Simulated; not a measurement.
# C2H11AsSi: single-point calculation

The run: single-point calculation of C2H11AsSi. Method and program: RKS PBE0-D4/def2-TZVPP.

The geometry is a transition state. The reaction was set up to form Si1–As7 and C2–H6 and to break Si1–C2 and H6–As7 (atoms counted from 1 in the order of the input); sticks are drawn by distance alone. The geometry comes from this level: PBE0-D4/def2-TZVP.

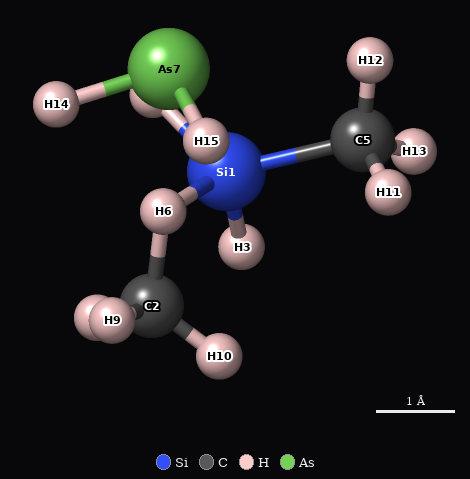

*The structure (ball-and-stick view, seen at a tilt; atoms are numbered from 1 in the order of the input).*

Bond lengths as drawn: As–H 1.53 Å, C–H 1.09 to 1.32 Å, C–Si 1.86 Å and H–Si 1.48 to 1.69 Å.

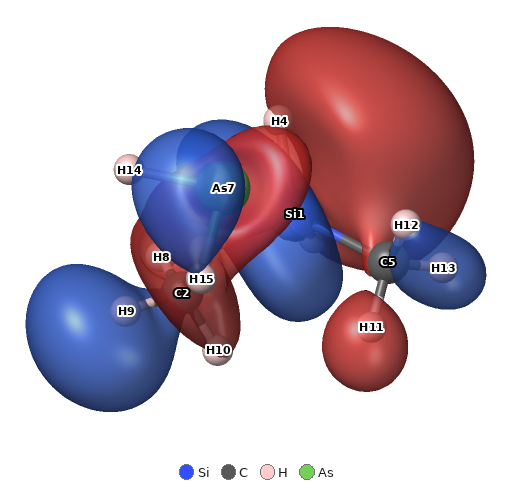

*The LUMO at ±0.06 Å⁻³ᐟ² (red and blue are the two phases), seen from the side.*

Its weight (Hirshfeld) is mainly on Si1 (40 %) and C2 (10 %). Its energy is −0.16 eV.

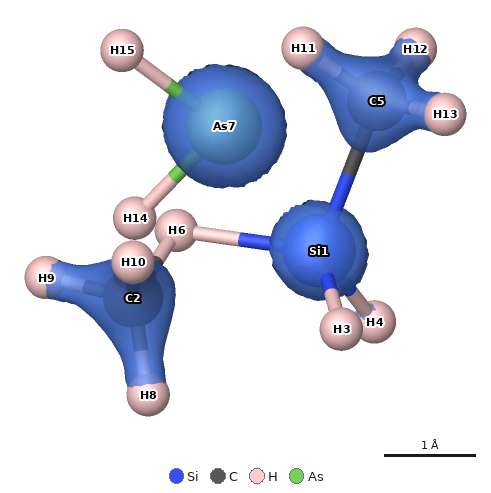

*Isosurface of the total electron density at 1.5 e/Å³ (blue), seen at an oblique angle.*

At this value the surface falls into nine separate pieces. It is pinched off along the Si···As (2.80 Å), C–Si (1.86 Å) and Si–H (1.48 Å) contacts. On the grid the lowest density along these lines, outside the cores, is 0.32 e/Å³ (Si···As, 2.80 Å), 0.85 e/Å³ (C–Si, 1.86 Å), 1.9 e/Å³ (C–H, 1.09 Å) and 0.83 e/Å³ (Si–H, 1.48 Å).

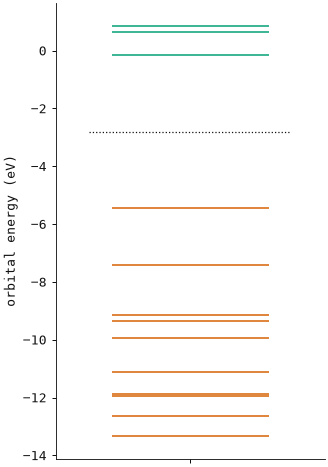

*Orbital energies near the frontier; the dotted line parts filled from empty levels, and levels within 0.02 eV of each other stand side by side.*

Highest filled −5.46 eV, lowest empty −0.16 eV, 5.30 eV apart.

The input and output of the run follow.

## Input
```yaml
crystal:
  periodic: [false, false, false]
  atoms:
    - {symbol: Si, position_ang: [-0.708109, -0.222231, -0.618864]}
    - {symbol: C, position_ang: [0.826803, -1.484700, 0.251159]}
    - {symbol: H, position_ang: [-0.551192, -1.185771, -1.774347]}
    - {symbol: H, position_ang: [-2.076565, -0.519992, -0.135858]}
    - {symbol: C, position_ang: [-0.213855, 1.404151, -1.381237]}
    - {symbol: H, position_ang: [0.222349, -0.438580, 0.781252]}
    - {symbol: As, position_ang: [-0.624575, 1.132163, 1.829470]}
    - {symbol: H, position_ang: [0.270270, -2.411854, 0.124024]}
    - {symbol: H, position_ang: [1.351792, -1.507733, 1.211805]}
    - {symbol: H, position_ang: [1.549033, -1.329149, -0.548986]}
    - {symbol: H, position_ang: [0.853165, 1.577698, -1.214792]}
    - {symbol: H, position_ang: [-0.760510, 2.242030, -0.947470]}
    - {symbol: H, position_ang: [-0.383004, 1.362797, -2.461283]}
    - {symbol: H, position_ang: [-0.618087, -0.021753, 2.830066]}
    - {symbol: H, position_ang: [0.862585, 1.403025, 2.055061]}
basis:
  gaussian: {orbitals: def2-TZVPP}
hamiltonian: {xc: pbe0, dispersion: d4}
output: {orbitals: {seedname: orbitals}}
```

Launched with:
```bash
dft run in.yaml --threads 8 --pin off --events-out ev --progress --plain --max-ram 19148MiB
```

## The program's output
```
Functional definition: PBE0
  name "PBE0"
  cite "Adamo & Barone, J. Chem. Phys. 110, 6158 (1999) doi:10.1063/1.478522"
  cite "Perdew, Burke & Ernzerhof, Phys. Rev. Lett. 77, 3865 (1996) doi:10.1103/PhysRevLett.77.3865"
  parent pbe
  parameter a = 0.25
  parameter kappa = 0.804
  parameter beta = 0.06672455060314922
  exchange = (1 - a)*pbe_x(kappa = kappa, mu = beta*pi^2/3) + a*exact_x
  correlation = pbe_c(beta = beta)
1723 factors; their error is unknown
mean field evaluation 1: about -70947.6231 eV, gradient 6.5e1 eV
mean field evaluation 2: about -70942.3550 eV, gradient 7.4e1 eV
mean field evaluation 4: about -70957.0203 eV, gradient 5.4e0 eV
mean field evaluation 8: about -70957.0870 eV, gradient 7.9e-2 eV
mean field evaluation 16: about -70957.3407 eV, gradient 8.5e-5 eV
mean field -70957.34074992 eV, -2607.6341759466 hartree, gradient 2.6e-5 eV, S^2 0.000000; 0 other end points of the search recorded, 0 dependent functions left out
reference -70957.34078533 eV, -2607.6341772477 hartree; 35, 35 occupied and 271, 271 virtual orbitals, 1723 factors
Total energy: -70957.63814718 eV, -2607.6451050942 hartree
```

## Summary

| quantity | value |
| --- | --- |
| outcome | converged |
| total energy | −70957.6381 eV |
| mean-field energy | −70957.3408 eV |
| dispersion energy | −0.2974 eV |
| SCF solution under orbital rotations | stable |
| HOMO | −5.46 eV |
| LUMO | −0.16 eV |
| hardware | 8 threads of Arm Neoverse V2, 108 GiB of memory available, shared host |
| wall time | 3.3 s (CPU time 23 s) |
| peak memory | 1 GiB |
